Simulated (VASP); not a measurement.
# InP: infrared lines

InP, cubic, space group F4̄3m (No. 216), with a = 5.959 Å. The modes were computed with PBE in VASP (10 × 10 × 10 k-points), at the computed lattice constants. Each line is drawn with a width of 6 cm⁻¹, chosen for the plot; the lines are those of transverse modes, and the longitudinal ones of polar modes lie higher.

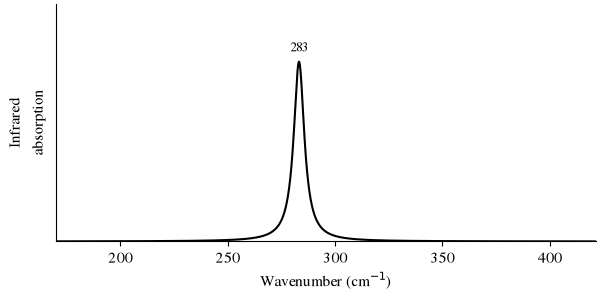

With two atoms in the primitive cell there are 3 optical modes. The two transverse ones lie at 283.2 cm⁻¹; the longitudinal one is lifted by its electric field.

The run (VASP, DFPT phonons and dielectric response, PBE, InP, 2 atoms, k-mesh 10×10×10, cutoff 450 eV) took 89 s on 8 MPI ranks of Intel Xeon 6975P-C (Granite Rapids), shared host.
